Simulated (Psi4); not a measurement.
# A workflow on CH4S (methanethiol), part 2 of 2

Psi4 1.11.

**3. The harmonic vibrations at wB97X-D/cc-pVDZ (density fitting) (run 2)**

calc.dat

```
memory 1600 mb

molecule {
  C     -0.148912    -0.285643    -0.385214
  S      0.567353     0.043019     1.258757
  H     -1.195736     0.041538    -0.439054
  H     -0.113181    -1.375002    -0.522680
  H      0.440154     0.188847    -1.181233
  H      0.434432     1.388763     1.233203
}

set globals {
  basis                      cc-pVDZ
  t                          400.0
  rotational_symmetry_number 1
}

e, wfn = frequencies("wb97x-d", return_wfn=True)
```

On the command line:

```bash
$ psi4 calc.dat calc.out -n 1
```

calc.out, shortened:

```text
[...]
  Running in c1 symmetry.
[...]
  Nuclear repulsion =   56.040483637203124
[...]
  Multiplicity = 1
[...]
  Nalpha       = 13
  Nbeta        = 13
[...]
    Number of basis functions: 52
[...]
   @DF-RKS iter   1:  -438.61236207369905   -3.43368e-01   6.86737e-03 ADIIS/DIIS
[...]
   @DF-RKS iter  10:  -438.68695347663834   -7.33280e-12   8.77733e-09 DIIS
[...]
  @DF-RKS Final Energy:  -438.68695347663834
   => Energetics <=
    Nuclear Repulsion Energy =             56.0478082042102841
    One-Electron Energy =                -714.9339075218364314
    Two-Electron Energy =                 243.5573072860464094
    DFT Exchange-Correlation Energy =     -23.3573220560170469
    Empirical Dispersion Energy =          -0.0008393890415238
    VV10 Nonlocal Energy =                  0.0000000000000000
    Total Energy =                       -438.6869534766383367
[...]
  -Total Gradient:
     Atom            X                  Y                   Z
    ------   -----------------  -----------------  -----------------
       1        0.000385521917     0.000426646029    -0.000698645451
       2        0.000074836102    -0.000287499690     0.000003041132
       3       -0.000012265707    -0.000031412409     0.000024961445
       4       -0.000045804145    -0.000131560881    -0.000085644591
       5       -0.000391417818    -0.000360782249     0.000702956947
       6        0.000049244649    -0.000300189467     0.000048369255
[...]
  ==> Harmonic Vibrational Analysis <==
[...]
  Freq [cm^-1]                 214.6343            725.8552            793.0380
[...]
  IR activ [km/mol]            17.8985              2.6777              0.4316
[...]
  Freq [cm^-1]                 968.1647           1088.5332           1343.5392
[...]
  IR activ [km/mol]             5.4919             13.0285              6.1301
[...]
  Freq [cm^-1]                1445.4231           1465.0014           2729.5592
[...]
  IR activ [km/mol]             5.9171              8.0456              6.5469
[...]
  Freq [cm^-1]                3066.4113           3172.7948           3175.6552
[...]
  IR activ [km/mol]            24.5247              7.3693              4.5809
[...]
  Total E_0, Enthalpy at 0 [K]                                                         -438.64096131 [Eh]
[...]
  Total H, Enthalpy at  400.00 [K]                                                     -438.63420865 [Eh]
[...]
  Total G, Gibbs energy at  400.00 [K]                                                 -438.67544216 [Eh]
[...]
```

On the terminal:

```text
Warning: used thermodynamics relations inappropriate for low-frequency modes: ['214.6343']
```

Run time: 2.6 min. Hardware: 1 thread of Intel Xeon Platinum 8375C at 2.90GHz (Ice Lake), shared host; peak memory 0.5 GiB.

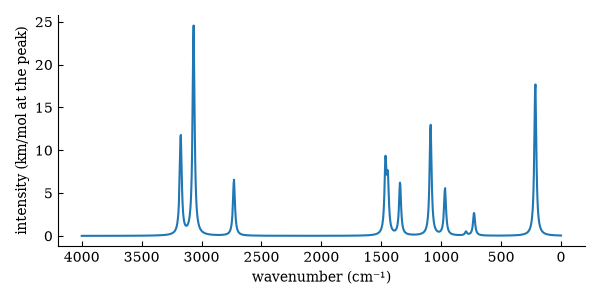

Harmonic infrared spectrum, unscaled, lines broadened by 10 cm⁻¹.

**4. The energy at MP2/def2-TZVPP (density fitting, density fitting for correlation) (run 3)**

ch4s.xyz

```xyz
6
CH4S
C     -0.148912    -0.285643    -0.385214
S      0.567353     0.043019     1.258757
H     -1.195736     0.041538    -0.439054
H     -0.113181    -1.375002    -0.522680
H      0.440154     0.188847    -1.181233
H      0.434432     1.388763     1.233203
```

run.py

```python
import psi4

psi4.set_memory(1600000000)
psi4.set_num_threads(1)
psi4.set_output_file('ch4s.out', False)

with open('ch4s.xyz') as f:
    atoms = ''.join(f.readlines()[2:])
geom = psi4.geometry('0 1\n' + atoms + '')

psi4.set_options({
    'basis': 'def2-TZVPP',
    'reference': 'rhf',
    'num_frozen_docc': 6,
})

E, wfn = psi4.energy("mp2", return_wfn=True)
print('E =', round(E, 9))
```

On the command line:

```bash
$ python run.py
```

ch4s.out, shortened:

```text
[...]
  Running in c1 symmetry.
[...]
  Nuclear repulsion =   56.040483637203124
[...]
  Multiplicity = 1
[...]
  Nalpha       = 13
  Nbeta        = 13
[...]
    Number of basis functions: 129
[...]
   @DF-RHF iter   1:  -437.69328598510469   -4.31527e-01   2.47348e-03 ADIIS/DIIS
[...]
   @DF-RHF iter  10:  -437.75144149776554   -5.57066e-11   9.59459e-09 DIIS
[...]
    Orbital Energies [Eh]
    ---------------------
    Doubly Occupied:
       1A    -91.948666     2A    -11.260471     3A     -8.952673
       4A     -6.634174     5A     -6.633325     6A     -6.632515
       7A     -1.032317     8A     -0.862667     9A     -0.604053
      10A     -0.588386    11A     -0.525411    12A     -0.457936
      13A     -0.356217
[...]
  @DF-RHF Final Energy:  -437.75144149776554
   => Energetics <=
    Nuclear Repulsion Energy =             56.0404836372031241
    One-Electron Energy =                -714.6062286611900163
    Two-Electron Energy =                 220.8143035262212948
    Total Energy =                       -437.7514414977655974
[...]
 Multipole Moments:
 ------------------------------------------------------------------------------------
     Multipole            Electronic (a.u.)      Nuclear  (a.u.)        Total (a.u.)
 ------------------------------------------------------------------------------------
 L = 1.  Multiply by 2.5417464519 to convert [e a0] to [Debye]
 Dipole X            :          1.3746313           -1.6441632           -0.2695319
 Dipole Y            :         -0.1791744            0.3721066            0.1929322
 Dipole Z            :          2.9941196           -3.5498352           -0.5557156
 Magnitude           :                                                    0.6470627
[...]
```

On the terminal:

```text
E = -438.114884968
```

It took 2.8 s on 1 thread of Intel Xeon Platinum 8375C at 2.90GHz (Ice Lake), shared host; peak memory 0.24 GiB.

**5. Outcome**

The summary covers parts 1 to 2.

| quantity | value |
| --- | --- |
| run 1, wB97X-D/cc-pVDZ: total energy at the end | -438.68695 Eh |
| run 1, wB97X-D/cc-pVDZ: dipole moment | 1.61 D |
| run 1, wB97X-D/cc-pVDZ: HOMO energy | -8.56 eV |
| run 1, wB97X-D/cc-pVDZ: LUMO energy | 2.78 eV |
| run 1, wB97X-D/cc-pVDZ: HOMO–LUMO gap | 11.34 eV |
| run 1, wB97X-D/cc-pVDZ: dispersion energy | -2.20 kJ/mol |
| run 2, wB97X-D/cc-pVDZ: lowest harmonic wavenumber | 215 cm⁻¹ |
| run 2, wB97X-D/cc-pVDZ: highest harmonic wavenumber | 3176 cm⁻¹ |
| run 2, wB97X-D/cc-pVDZ: zero-point energy | 120.8 kJ/mol |
| run 2, wB97X-D/cc-pVDZ: ideal-gas entropy at 400 K (symmetry number 1 as used) | 64.7 cal/(mol K) |
| run 3, MP2/def2-TZVPP: total energy | -438.11488 Eh |
| run 3, MP2/def2-TZVPP: HOMO energy (Hartree–Fock orbitals) | -9.69 eV |
| run 3, MP2/def2-TZVPP: LUMO energy (Hartree–Fock orbitals) | 3.42 eV |
| run 3, MP2/def2-TZVPP: HOMO–LUMO gap (Hartree–Fock orbitals) | 13.12 eV |
| run 3, MP2/def2-TZVPP: correlation energy (6 core orbitals frozen) | -363.4 mEh |

In words: The optimisation (run 1, wB97X-D/cc-pVDZ) took 4 steps and changed the energy by -0.019 eV. All 12 modes (run 2, wB97X-D/cc-pVDZ) are real, so the shape is a minimum at this level. At wB97X-D/cc-pVDZ: Experiment gives 1.52 D for the dipole moment (NIST CCCBDB), so the computed value is 0.09 D (6 %) too high.
